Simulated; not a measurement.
# YSi₂: energy over the lattice constants a and c

A grid of calculations on YSi2 (P6/mmm, No. 191; 3 atoms in the cell), to see where the energy is lowest and how it rises around there.

Program: an electronic-structure code. Level of theory: DFT PBEsol, scalar-relativistic, plane waves, PAW. These are calculated values, not measurements.

36 further runs of the same task are left out: 36 set aside as unsound or not needed.

**1. The starting structure**

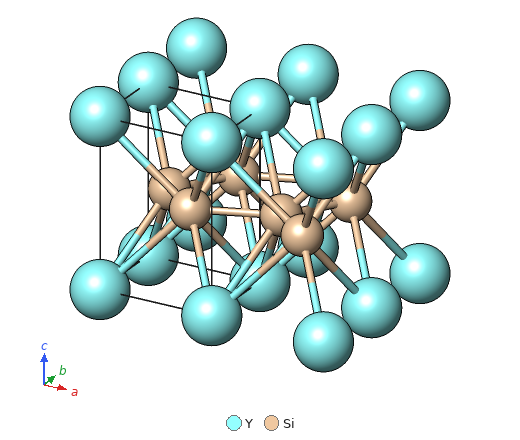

The starting structure, seen slightly off an axis (yttrium teal, silicon light orange). 2×2×1 cells are drawn. Atoms on the faces are drawn again on the opposite ones.

As a file:

```cif
data_structure
_symmetry_space_group_name_H-M 'P 1'
_symmetry_Int_Tables_number 1
_cell_length_a 3.8300
_cell_length_b 3.8300
_cell_length_c 4.1400
_cell_angle_alpha 90.000
_cell_angle_beta 90.000
_cell_angle_gamma 120.000
_cell_volume 52.59
loop_
_atom_site_label
_atom_site_type_symbol
_atom_site_fract_x
_atom_site_fract_y
_atom_site_fract_z
_atom_site_occupancy
Y1 Y 0.00000 0.00000 0.00000 1
Si1 Si 0.33333 0.66667 0.50000 1
Si2 Si 0.66667 0.33333 0.50000 1
```

Source of the structure: the Crystallography Open Database.

**2. A first look at the start**

input.yaml reads:

```yaml
crystal:
  lattice:
    - [3.8300011707, 0.0, 0.0]
    - [-1.9150005853, 3.3168783103, 0.0]
    - [0.0, 0.0, 4.14]
  atoms:
    - { symbol: "Y", position: [0.0, 0.0, 0.0] }
    - { symbol: Si, position: [0.3333333333, 0.6666666667, 0.5] }
    - { symbol: Si, position: [0.6666666667, 0.3333333333, 0.5] }
basis:
  ecutwfc: 420
kpoints:
  mp_grid: { grid: [6, 6, 4] }
hamiltonian:
  xc: pbesol
scf:
  occupations: { method: gaussian, width: 0.1 }
output:
  forces: true
  stress: true
  eigenvalues: true
```

On the command line:

```bash
$ dft run input.yaml --threads 1 --pin off --max-ram 2048MiB --backend cpu --events-out ev --progress --plain --runs-dir out
```

Log (excerpt; [...] marks lines left out):

```text
[...]
SCF converged after 6 iterations
Free energy (F): -5039.668319 eV
[...]
E sigma→0 (E₀):  -5039.664588 eV
Entropy (-TS):   -0.007463 eV (-2.488 meV/atom)
Fermi energy:    12.350578 eV
[...]
--- Forces (eV/Å), atoms counted from 1 ---
  atom   1  Y      0.00000000     0.00000000    -0.00000000
  atom   2  Si    -0.00000000    -0.00000000    -0.00000000
  atom   3  Si     0.00000000     0.00000000     0.00000000
[...]
--- Stress (GPa, compression-positive) ---
       15.174958       0.000000      -0.000000
        0.000000      15.174958      -0.000000
       -0.000000      -0.000000      -2.045821
  P = ⅓ Tr σ = 9.4347 GPa (94.347 kbar)
--- Band table (eV; the first three rows and the last of 21) ---
  k-point 0: bands = ["-30.3485", "-10.4985", "-10.3214", "-10.3214", "-0.8819", "8.7140", "8.7140", "8.8988", "10.0268", "12.2217", "13.2708", "13.2708", "14.6227", "14.6227"]
[...]
```

Run time: 1 s. Hardware: 1 thread of Arm Neoverse V2, shared host; peak memory 0.29 GiB.

The probe gives pressure 9.4 GPa, largest force 0.00 eV/Å, gap on this mesh none (metal). Stress or forces are large, so a loose relaxation on a coarse mesh comes first.

**3. Rough relaxation on the coarse mesh**

input.yaml: that of step 2 with these lines changed.

```diff
@@ -12,3 +12,3 @@
 kpoints:
-  mp_grid: { grid: [6, 6, 4] }
+  mp_grid: { grid: [6, 6, 6] }
 hamiltonian:
@@ -21 +21,6 @@
   eigenvalues: true
+relax:
+  adjacent_minimum: "off"
+  f_tol: 0.05
+  max_steps: 80
+  cell: { stress_tol: 0.5 }
```

On the command line:

```bash
$ dft run input.yaml --threads 1 --pin off --max-ram 2048MiB --backend cpu --events-out ev --progress --plain --runs-dir out
```

Log:

```text
Warning: RAYON_NUM_THREADS=1 ignored (pool sized by the plan → 1); use --threads N
Engine: dft, aarch64-unknown-linux-gnu
Pseudopotentials: kind: paw
Pseudopotential: Y, paw, valence charge 11, recommended cutoff 420 eV (normal), Y.paw
Pseudopotential: Si, paw, valence charge 4, recommended cutoff 420 eV (normal), Si.paw
Functional definition: PBEsol
  exchange = pbesol_x
  correlation = pbesol_c
Crystal: 3 atoms, lattice volume = 52.593 Å³
Basis set: ecut = 420 eV, 1033 PW (Γ), exchange–correlation on 54×54×60 points (8 copies of the dense FFT grid, shifted against one another)
Bands: 14, of which v1, the nominal top of the filled ones, is band 10 counted from 1 (9 counted from 0)
Symmetry: 24 space group operations
Space group: P6/mmm (ITA 191), of the structure as read, at distance tolerance 3.7e-5 Å
k-points: 28 of 216
Non-local potential: Y, projectors of the file, l = 0: 3, l = 1: 2, l = 2: 2, l = 3: 1
Non-local potential: Si, projectors of the file, l = 0: 2, l = 1: 2, l = 2: 2
PAW form: soft (Blöchl's): semilocal exchange-correlation on the pseudo side does not see the compensation charge
PAW frozen core: Y, regenerated for the run's functional, and the local potential with it (the file was generated under x = pbe(κ = 0.804, μ = 0.2195149727645171), c = pbe(β = 0.06672455060314922))
PAW frozen core: Si, regenerated for the run's functional, and the local potential with it (the file was generated under x = pbe(κ = 0.804, μ = 0.2195149727645171), c = pbe(β = 0.06672455060314922))
PAW one-centre angular grid: Y, 590 points (default); XC on 64 Gauss nodes
PAW one-centre angular grid: Si, 110 points (default); XC on 64 Gauss nodes
Initial density: superposition of atomic densities (neutral atoms: chi_scale 0, normalization atom), corrected by the library's trained network
Initial wavefunctions: pseudopotential atomic-orbital guess
Functional: x = pbesol(κ = 0.804, μ = 0.12345679012345678), c = pbesol(β = 0.046)
SCF iter   1: F=—  HF=-5039.659720 eV  |F-HF|=—  |Δ(HF+E_count)|=         —  Δρ=2.50e-3  dr2=5.48e-3  ethr=1.77e-3  ⟨swp⟩=5.0  Hψ=2255  notcnv=0
preconditioner: auto → none  [metal: Δε(μ)=0.028 eV  Ē_g=7.784 eV  σ=0.100 eV  W_gap=0.15  n_scr=8 (ndim 8)  ℏωp=17.0 eV  f_vac=0.000  D(μ)=1.00/eV (n_scr^D=2)  sad-step TF]
SCF iter   2: F=—  HF=-5039.658553 eV  |F-HF|=—  |Δ(HF+E_count)|=   1.17e-3  Δρ=1.41e-3  dr2=1.64e-3  ethr=2.89e-5  ⟨swp⟩=1.2  Hψ=654  notcnv=0
SCF iter   3: F=—  HF=-5039.658198 eV  |F-HF|=—  |Δ(HF+E_count)|=   3.55e-4  Δρ=2.37e-4  dr2=9.83e-5  ethr=8.62e-6  ⟨swp⟩=2.6  Hψ=533  notcnv=0
SCF iter   4: F=—  HF=-5039.658175 eV  |F-HF|=—  |Δ(HF+E_count)|=   2.30e-5  Δρ=5.53e-5  dr2=2.17e-6  ethr=5.17e-7  ⟨swp⟩=2.1  Hψ=503  notcnv=0
SCF iter   5: F=—  HF=-5039.658174 eV  |F-HF|=—  |Δ(HF+E_count)|=   9.42e-7  Δρ=2.40e-5  dr2=5.36e-7  ethr=1.14e-8  ⟨swp⟩=2.0  Hψ=619  notcnv=0
SCF iter   6: F=-5039.658174 eV  HF=-5039.658174 eV  |F-HF|=4.53e-8  |Δ(HF+E_count)|=   1.67e-7  Δρ=7.78e-6  dr2=6.06e-8  ethr=5.26e-10  ⟨swp⟩=3.8  Hψ=1495  notcnv=0
SCF 1 converged in 6 iterations: F = -5039.658174 eV  dr2 = 6.06e-8
relax step   1: F+E_penalty+E_count = -5039.65817378 eV  Δ(F+E_penalty+E_count) = +0.000e0 eV  max|allowed force component| = 1.234e-16 eV/Å  Δτ_max = 0.0000 Å  P = +9.412 GPa  Ω = 52.593 Å³  (6 SCF iters, dr2 threshold 1.00e-7 eV, accepted)
Crystal: 3 atoms, lattice volume = 54.438 Å³
Basis set: ecut = 420 eV, 1081 PW (Γ), exchange–correlation on 54×54×60 points (8 copies of the dense FFT grid, shifted against one another)
Initial density: handed on by an earlier stage of this run
Initial wavefunctions: those handed on with the density
iter 1 solved again at ethr=9.78e-5 eV; its pass at ethr=3.10e-3 eV (dr2=1.86e-2 eV) is discarded
SCF iter   1: F=—  HF=-5039.883137 eV  |F-HF|=—  |Δ(HF+E_count)|=         —  Δρ=5.22e-3  dr2=1.91e-2  ethr=9.78e-5  ⟨swp⟩=1.0  Hψ=2747  notcnv=0
preconditioner: auto → none  [metal: Δε(μ)=0.011 eV  Ē_g=7.554 eV  σ=0.100 eV  W_gap=0.06  n_scr=8 (ndim 8)  ℏωp=16.7 eV  f_vac=0.000  D(μ)=2.64/eV (n_scr^D=20)]
SCF iter   2: F=—  HF=-5039.877142 eV  |F-HF|=—  |Δ(HF+E_count)|=   6.00e-3  Δρ=1.98e-3  dr2=2.38e-3  ethr=9.78e-5  ⟨swp⟩=2.0  Hψ=542  notcnv=0
SCF iter   3: F=—  HF=-5039.876456 eV  |F-HF|=—  |Δ(HF+E_count)|=   6.86e-4  Δρ=9.05e-4  dr2=3.86e-4  ethr=1.25e-5  ⟨swp⟩=2.8  Hψ=637  notcnv=0
SCF iter   4: F=—  HF=-5039.876333 eV  |F-HF|=—  |Δ(HF+E_count)|=   1.23e-4  Δρ=1.76e-4  dr2=9.66e-6  ethr=2.03e-6  ⟨swp⟩=2.0  Hψ=539  notcnv=0
SCF iter   5: F=—  HF=-5039.876339 eV  |F-HF|=—  |Δ(HF+E_count)|=   5.25e-6  Δρ=2.92e-5  dr2=2.37e-7  ethr=1.58e-9  ⟨swp⟩=4.0  Hψ=2037  notcnv=0
SCF iter   6: F=-5039.876339 eV  HF=-5039.876339 eV  |F-HF|=3.91e-9  |Δ(HF+E_count)|=   5.06e-8  Δρ=5.65e-6  dr2=7.91e-9  ethr=1.25e-9  ⟨swp⟩=2.0  Hψ=1371  notcnv=0
SCF 2 converged in 6 iterations: F = -5039.876339 eV  dr2 = 7.91e-9
relax step   2: F+E_penalty+E_count = -5039.87633868 eV  Δ(F+E_penalty+E_count) = -2.182e-1 eV  max|allowed force component| = 2.868e-16 eV/Å  Δτ_max = 0.0000 Å  P = +3.177 GPa  Ω = 54.438 Å³  energy of the carried Pulay correction = -3.578e-4 eV  (6 SCF iters, dr2 threshold 3.00e-7 eV, accepted)
Crystal: 3 atoms, lattice volume = 55.420 Å³
iter 1 solved again at ethr=2.18e-5 eV; its pass at ethr=3.10e-3 eV (dr2=4.13e-3 eV) is discarded
SCF iter   1: F=—  HF=-5039.911957 eV  |F-HF|=—  |Δ(HF+E_count)|=         —  Δρ=2.56e-3  dr2=4.37e-3  ethr=2.18e-5  ⟨swp⟩=1.6  Hψ=2692  notcnv=0
preconditioner: auto → none  [metal: Δε(μ)=0.032 eV  Ē_g=7.443 eV  σ=0.100 eV  W_gap=0.18  n_scr=8 (ndim 8)  ℏωp=16.5 eV  f_vac=0.000  D(μ)=2.54/eV (n_scr^D=20)]
SCF iter   2: F=—  HF=-5039.910680 eV  |F-HF|=—  |Δ(HF+E_count)|=   1.28e-3  Δρ=9.90e-4  dr2=5.35e-4  ethr=2.18e-5  ⟨swp⟩=2.0  Hψ=545  notcnv=0
SCF iter   3: F=—  HF=-5039.910548 eV  |F-HF|=—  |Δ(HF+E_count)|=   1.32e-4  Δρ=4.61e-4  dr2=9.36e-5  ethr=2.81e-6  ⟨swp⟩=2.8  Hψ=639  notcnv=0
SCF iter   4: F=—  HF=-5039.910526 eV  |F-HF|=—  |Δ(HF+E_count)|=   2.25e-5  Δρ=9.02e-5  dr2=2.82e-6  ethr=4.93e-7  ⟨swp⟩=2.0  Hψ=520  notcnv=0
SCF iter   5: F=-5039.910526 eV  HF=-5039.910526 eV  |F-HF|=5.84e-9  |Δ(HF+E_count)|=   1.46e-7  Δρ=1.24e-5  dr2=5.52e-8  ethr=1.58e-9  ⟨swp⟩=5.5  Hψ=1797  notcnv=0
SCF 3 converged in 5 iterations: F = -5039.910526 eV  dr2 = 5.52e-8
relax step   3: F+E_penalty+E_count = -5039.91052555 eV  Δ(F+E_penalty+E_count) = -3.419e-2 eV  max|allowed force component| = 2.961e-16 eV/Å  Δτ_max = 0.0000 Å  P = +0.584 GPa  Ω = 55.420 Å³  energy of the carried Pulay correction = -5.404e-4 eV  (5 SCF iters, dr2 threshold 3.00e-7 eV, accepted)
Crystal: 3 atoms, lattice volume = 55.491 Å³
Basis set: ecut = 420 eV, 1117 PW (Γ), exchange–correlation on 54×54×60 points (8 copies of the dense FFT grid, shifted against one another)
iter 1 solved again at ethr=4.73e-6 eV; its pass at ethr=3.10e-3 eV (dr2=8.98e-4 eV) is discarded
SCF iter   1: F=—  HF=-5039.913633 eV  |F-HF|=—  |Δ(HF+E_count)|=         —  Δρ=1.28e-3  dr2=1.01e-3  ethr=4.73e-6  ⟨swp⟩=2.1  Hψ=2653  notcnv=0
preconditioner: auto → none  [metal: Δε(μ)=0.045 eV  Ē_g=7.469 eV  σ=0.100 eV  W_gap=0.24  n_scr=8 (ndim 8)  ℏωp=16.5 eV  f_vac=0.000  D(μ)=2.13/eV (n_scr^D=20)]
SCF iter   2: F=—  HF=-5039.913368 eV  |F-HF|=—  |Δ(HF+E_count)|=   2.65e-4  Δρ=5.07e-4  dr2=1.17e-4  ethr=4.73e-6  ⟨swp⟩=2.1  Hψ=548  notcnv=0
SCF iter   3: F=—  HF=-5039.913344 eV  |F-HF|=—  |Δ(HF+E_count)|=   2.34e-5  Δρ=2.36e-4  dr2=2.18e-5  ethr=6.14e-7  ⟨swp⟩=2.9  Hψ=652  notcnv=0
SCF iter   4: F=—  HF=-5039.913342 eV  |F-HF|=—  |Δ(HF+E_count)|=   2.77e-6  Δρ=4.62e-5  dr2=7.89e-7  ethr=1.15e-7  ⟨swp⟩=2.4  Hψ=528  notcnv=0
SCF iter   5: F=-5039.913342 eV  HF=-5039.913342 eV  |F-HF|=8.20e-10  |Δ(HF+E_count)|=   1.29e-8  Δρ=4.91e-6  dr2=9.33e-9  ethr=1.58e-9  ⟨swp⟩=4.9  Hψ=1743  notcnv=0
SCF 4 converged in 5 iterations: F = -5039.913342 eV  dr2 = 9.33e-9
relax step   4: F+E_penalty+E_count = -5039.91334171 eV  Δ(F+E_penalty+E_count) = -2.816e-3 eV  max|allowed force component| = 4.194e-16 eV/Å  Δτ_max = 0.0000 Å  P = +0.198 GPa  Ω = 55.491 Å³  energy of the carried Pulay correction = -5.668e-4 eV  (5 SCF iters, dr2 threshold 3.00e-7 eV, accepted)
Basis set: ecut = 420 eV, 1117 PW (Γ), exchange–correlation on 60×60×54 points (8 copies of the dense FFT grid, shifted against one another)
Initial wavefunctions: pseudopotential atomic-orbital guess (no wavefunctions were taken with the density)
iter 1 solved again at ethr=5.61e-8 eV; its pass at ethr=3.10e-3 eV (dr2=1.07e-5 eV) is discarded
SCF iter   1: F=—  HF=-5039.914809 eV  |F-HF|=—  |Δ(HF+E_count)|=         —  Δρ=1.06e-4  dr2=5.31e-7  ethr=5.61e-8  ⟨swp⟩=3.0  Hψ=3409  notcnv=0
preconditioner: auto → none  [metal: Δε(μ)=0.038 eV  Ē_g=7.476 eV  σ=0.100 eV  W_gap=0.21  n_scr=8 (ndim 8)  ℏωp=16.5 eV  f_vac=0.000  D(μ)=2.14/eV (n_scr^D=20)]
SCF iter   2: F=—  HF=-5039.914796 eV  |F-HF|=—  |Δ(HF+E_count)|=   1.26e-5  Δρ=5.31e-5  dr2=1.29e-7  ethr=2.79e-9  ⟨swp⟩=1.4  Hψ=452  notcnv=0
SCF iter   3: F=—  HF=-5039.914797 eV  |F-HF|=—  |Δ(HF+E_count)|=   5.60e-7  Δρ=6.84e-6  dr2=4.74e-8  ethr=6.80e-10  ⟨swp⟩=2.0  Hψ=550  notcnv=0
SCF iter   4: F=-5039.914797 eV  HF=-5039.914797 eV  |F-HF|=4.64e-11  |Δ(HF+E_count)|=   1.18e-8  Δρ=5.48e-7  dr2=1.14e-10  ethr=1.58e-11  ⟨swp⟩=3.1  Hψ=1529  notcnv=0
SCF 5 converged in 4 iterations: F = -5039.914797 eV  dr2 = 1.14e-10
relax step   5: F+E_penalty+E_count = -5039.91479671 eV  Δ(F+E_penalty+E_count) = -1.455e-3 eV  max|allowed force component| = 4.688e-16 eV/Å  Δτ_max = 0.0000 Å  P = +0.230 GPa  Ω = 55.491 Å³  stress off target by 4.44e-1 GPa  SCF on the basis re-selected at this cell (its energy is not comparable with the rows above)  (4 SCF iters)
basis re-selected at this cell: Δ(F+E_penalty+E_count) = -1.455e-3 eV, ΔP = +0.032 GPa vs the last step (what re-selecting the basis moved, of the pressure what is left beyond the Pulay correction that the steps carried, after the strain that the cell walked since its last selection, with what the two solves' SCF thresholds leave and, on support functions, any second-order correction that the steps lacked; it is no measure of the basis error at this ecutwfc). The dense FFT grid was sized anew with the basis: this SCF ran on 30×30×27 points, the steps before it on 27×27×30, so part of this shift can come from that change (see relax.cell in the input reference). This SCF's stress stands 4.44e-1 GPa from its target on what of the cell is left free (relax.cell.stress_tol is 5.00e-1 GPa) and its largest allowed force component is 4.69e-16 eV/Å (relax.f_tol is 5.00e-2 eV/Å): within both
SCF converged after 4 iterations
Free energy (F): -5039.914797 eV
Harris-Foulkes:  -5039.914797 eV  (|F-HF|=4.64e-11)
Internal energy: -5039.904078 eV  (E = F + TS)
E sigma→0 (E₀):  -5039.909437 eV
Entropy (-TS):   -0.010719 eV (-3.573 meV/atom)
Fermi energy:    11.360459 eV
--- Per-component energies (eV) ---
  E_band       = -60.505437
  E_kinetic    = 391.351164
  E_local      = -593.141664  (includes V_loc(G=0)·N_el)
  E_nonlocal   = 103.088803
  E_hartree    = 197.040696
  E_xc         = -284.607885
  E_vxc        = -296.511087  (∫ρ·V_xc dr)
  E_paw        = -3771.204291  (= ΣΔE_a)
  E_vpaw       = -59.374229  (= ΣTr[D̂ρ^β])
  E_aug_tail   = 0.000015  (compensation charges beyond the density's cutoff)
  E_ewald      = -1082.642810
  E_core_change = 0.211894  (= ΣΔE_core)
  E_smearing   = -0.010719  (= −TS)
  E_closure    = -0.000000  (closes the sum)
  Σ components = -5039.914797   (vs F -5039.914797, Δ=0.00e0)
--- Forces (eV/Å), atoms counted from 1 ---
  atom   1  Y      0.00000000    -0.00000000     0.00000000
  atom   2  Si    -0.00000000    -0.00000000     0.00000000
  atom   3  Si     0.00000000     0.00000000    -0.00000000
  max |Σ_I F_I| component: 3.70e-17 eV/Å
--- Stress (GPa, compression-positive) ---
        0.122934      -0.000000       0.000000
       -0.000000       0.122934       0.000000
        0.000000       0.000000       0.443580
  P = ⅓ Tr σ = 0.2298 GPa (2.298 kbar)
--- Band table (eV; the first three rows and the last of 28) ---
  k-point 0: bands = ["-31.1330", "-11.1837", "-11.1692", "-11.1692", "-0.9799", "7.7416", "7.7416", "9.1750", "9.7848", "10.0818", "12.2859", "12.2859", "13.8788", "13.8788"]
  k-point 1: bands = ["-31.1306", "-11.2412", "-11.1641", "-11.1641", "-0.7414", "7.5030", "7.9223", "7.9223", "10.2866", "11.2950", "11.2950", "11.3269", "14.0752", "14.0752"]
  k-point 2: bands = ["-31.1259", "-11.3529", "-11.1539", "-11.1539", "-0.1882", "5.8397", "8.3837", "8.3837", "10.3459", "10.3459", "10.8288", "12.5283", "12.5283", "13.2297"]
  k-point 27: bands = ["-31.1122", "-11.3322", "-11.2659", "-11.2659", "2.2646", "2.2646", "6.2874", "8.1967", "8.1967", "12.6318", "13.8312", "13.8312", "15.5584", "15.5771"]
--- Relaxed structure (4 steps of the walk, 4 accepted, 1 SCFs on fresh bases) ---
  F+E_penalty+E_count = -5039.91479671 eV   max|allowed force component| = 4.688e-16 eV/Å   (the final SCF, on the basis selected at the relaxed cell)
  cell:  # Å, volume = 55.4905 Å³
    - [4.050462025105933, -3.052916551795241e-11, 1.1156401368115419e-33]
    - [-2.0252310125265276, 3.507803010821165, -2.2628307153646494e-33]
    - [1.3478148723240328e-33, -2.1281287457747887e-33, 3.905521807576718]
  atoms:
    - { symbol: Y, position: [4.600155390467362e-34, 9.03226089240646e-35, -4.9104494019535e-35] }
    - { symbol: Si, position: [0.3333333333333333, 0.6666666666666665, 0.5] }
    - { symbol: Si, position: [0.6666666666666665, 0.33333333333333326, 0.5] }
```

Wall time 6.3 s (1 thread of Arm Neoverse V2, shared host); peak memory 0.32 GiB.

The steps of the relaxation:

| step | E - E(step 1) (eV/cell) | largest force component (eV/Å) | pressure (GPa) | volume (Å³) |
| --- | --- | --- | --- | --- |
| 1 | 0.0000 | 0.0000 | 9.41 | 52.59 |
| 2 | -0.2182 | 0.0000 | 3.18 | 54.44 |
| 3 | -0.2524 | 0.0000 | 0.58 | 55.42 |
| 4 | -0.2552 | 0.0000 | 0.20 | 55.49 |
| 5 | -0.2566 | 0.0000 | 0.23 | 55.49 |

Step 1 is the start. Step 5 repeats the geometry before it on a plane-wave basis chosen anew for that cell, so its energy need not be comparable with the rows above.

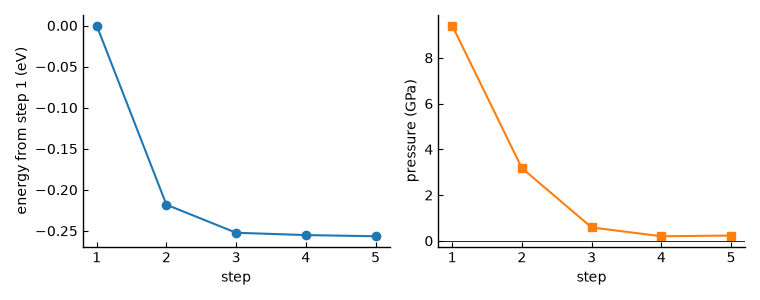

Energy and pressure along the relaxation.

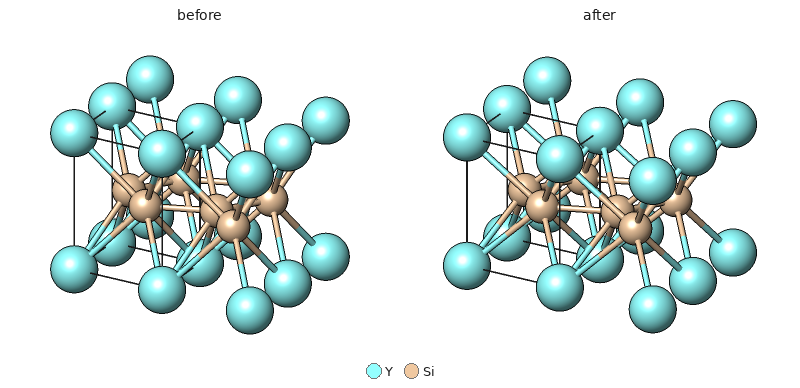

Before and after, at one scale.

|  | before | after | change |
| --- | --- | --- | --- |
| a (Å) | 3.830 | 4.050 | +5.8 % |
| b (Å) | 3.830 | 4.050 | +5.8 % |
| c (Å) | 4.140 | 3.906 | -5.7 % |
| volume (Å³/atom) | 17.53 | 18.50 | +5.5 % |
| shortest distance (Å) | 2.211 | 2.339 | +5.8 % |
| space group (0.01 Å) | P6/mmm | P6/mmm | same |

Forces and stress were held to the start's 24 operations: a distortion of lower symmetry was not tested.

**4. Relaxing cell and atoms**

input.yaml reads:

```yaml
crystal:
  lattice:
    - [4.0504620251, 0.0, 0.0]
    - [-2.0252310125, 3.5078030108, 0.0]
    - [0.0, 0.0, 3.9055218076]
  atoms:
    - { symbol: "Y", position: [0.0, 0.0, 0.0] }
    - { symbol: Si, position: [0.3333333333, 0.6666666667, 0.5] }
    - { symbol: Si, position: [0.6666666667, 0.3333333333, 0.5] }
basis:
  ecutwfc: 420
kpoints:
  mp_grid: { grid: [12, 12, 12] }
hamiltonian:
  xc: pbesol
scf:
  occupations: { method: gaussian, width: 0.1 }
output:
  forces: true
  stress: true
  eigenvalues: true
relax:
  adjacent_minimum: "off"
  f_tol: 0.005
  max_steps: 80
  cell: { stress_tol: 0.05 }
```

On the command line:

```bash
$ dft run input.yaml --threads 1 --pin off --max-ram 2048MiB --backend cpu --events-out ev --progress --plain --runs-dir out
```

Log (excerpt; [...] marks lines left out):

```text
Warning: RAYON_NUM_THREADS=1 ignored (pool sized by the plan → 1); use --threads N
[...]
Pseudopotentials: kind: paw
Pseudopotential: Y, paw, valence charge 11, recommended cutoff 420 eV (normal), Y.paw
Pseudopotential: Si, paw, valence charge 4, recommended cutoff 420 eV (normal), Si.paw
Functional definition: PBEsol
[...]
Crystal: 3 atoms, lattice volume = 55.491 Å³
[...]
  cell:  # Å, volume = 55.7758 Å³
    - [4.06249604349225, -2.8953185839082993e-11, 0.0]
    - [-2.0312480217210505, 3.518224776452537, 0.0]
    - [0.0, 0.0, 3.902379205906889]
  atoms:
    - { symbol: Y, position: [1.1383618467657998e-35, 1.2200925501512794e-35, 0.0] }
    - { symbol: Si, position: [0.33333333333333326, 0.6666666666666666, 0.49999999999999994] }
    - { symbol: Si, position: [0.6666666666666665, 0.3333333333333333, 0.49999999999999994] }
```

Run time: 18 s. Hardware: 1 thread of Arm Neoverse V2, shared host; peak memory 0.39 GiB.

Step by step:

| step | energy from step 1 (eV/cell) | largest force component (eV/Å) | pressure (GPa) | volume (Å³) |
| --- | --- | --- | --- | --- |
| 1 | 0.0000 | 0.0000 | 0.51 | 55.49 |
| 2 | -0.0004 | 0.0000 | 0.03 | 55.78 |
| 3 | -0.0006 | 0.0000 | 0.00 | 55.78 |
| 4 | -0.0006 | 0.0000 | 0.00 | 55.78 |

Step 1 is the start. Step 4 repeats the geometry before it on a plane-wave basis chosen anew for that cell, so its energy need not be comparable with the rows above.

|  | before | after | change |
| --- | --- | --- | --- |
| a (Å) | 4.050 | 4.062 | +0.3 % |
| b (Å) | 4.050 | 4.062 | +0.3 % |
| c (Å) | 3.906 | 3.902 | -0.1 % |
| volume (Å³/atom) | 18.50 | 18.59 | +0.5 % |
| shortest distance (Å) | 2.339 | 2.345 | +0.3 % |
| space group (0.01 Å) | P6/mmm | P6/mmm | same |

Forces and stress were held to the start's 24 operations: a distortion of lower symmetry was not tested.

(Continued in part 2 of 2.)
